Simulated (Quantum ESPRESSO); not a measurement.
The O K edge of atom 3 in RbHO (Cmc2_1), with 1 H at 0.98 Å, 3 Rb at 2.85 to 2.90 Å, 2 Rb at 3.04 Å and 2 Rb at 3.28 Å (8-fold, site symmetry m), was computed in 2 ways: full core hole (charged cell) and no core hole. Program and functional: Quantum ESPRESSO XSpectra, LDA, Lorentzian half width 0.3 eV up to 4 eV, rising linearly to 2.5 eV at 25 eV; cells of 6 and 12 atoms (the run without a hole in the smaller).

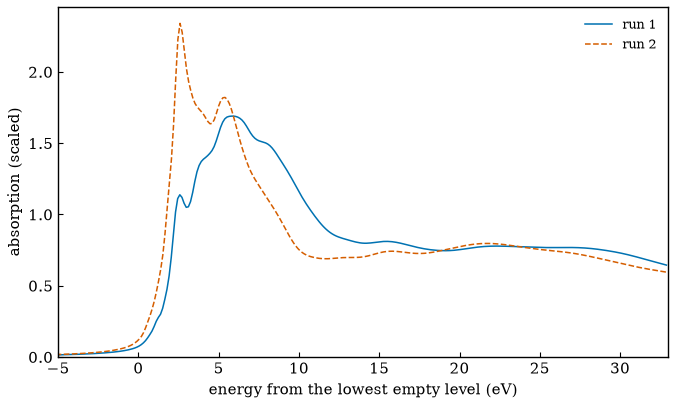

Each run is counted from its own lowest empty level or Fermi level and scaled to a mean of 1 over its first 20 eV. (XSpectra's own axis starts at xe0, in the gap; it has been shifted.)

Which run is which?

Run 1: no core hole (area from −2 to 6 eV 5.9, main maxima 2.6 eV (1.14) and 5.9 eV (1.69)). Run 2: full core hole (charged cell) (area from −2 to 6 eV 8.4, main maxima 2.6 eV (2.34), 5.4 eV (1.82) and 21.7 eV (0.80)). With each curve scaled to its own mean, the area from −2 to 6 eV with the hole is 8.4 against 5.9, and the centre of weight from −1 to 20 eV moves by -0.9 eV: the hole pulls the absorber's empty states down.

Measured cost of this study's runs, whether or not they are used above (LDA, RbHO, cutoff 50 Ry), on shared hosts:

| program | run | atoms | k-mesh | core hole | hardware | wall time |
| --- | --- | --- | --- | --- | --- | --- |
| Quantum ESPRESSO's pw.x | SCF | 6 | 7×7×6 | – | 4 MPI ranks of Arm Neoverse V2 | 44 s |
| Quantum ESPRESSO's xspectra.x | a stored spectrum broadened anew | 6 | 6×6×5 | – | 1 thread of Arm Neoverse V2 | 6.9 s |
| Quantum ESPRESSO's pw.x | SCF | 12 | 4×3×3 | FCH | 4 MPI ranks of Arm Neoverse V2 | 44 s |
| Quantum ESPRESSO's xspectra.x | a stored spectrum broadened anew | 12 | 4×4×4 | FCH | 1 thread of Arm Neoverse V2 | 3.4 s |

Each time is that of one step. Some steps read the files of earlier runs, which need not all be listed here.

[Hosts, paths, dates, database ids (printed as entryN), source tags and the programs' standing remarks are cut or masked in the printed files.]

[Lists of maxima count a maximum above −3 eV only where it reaches 4 % of the highest in the window and stands out from its surroundings by 2 % of it (1.5 % where it reaches 55 %); shoulders and weaker maxima are passed over, and of the rest the first, up to two pre-edge ones and the few strongest are named.]

[This study's Quantum ESPRESSO runs used version 7.5.]
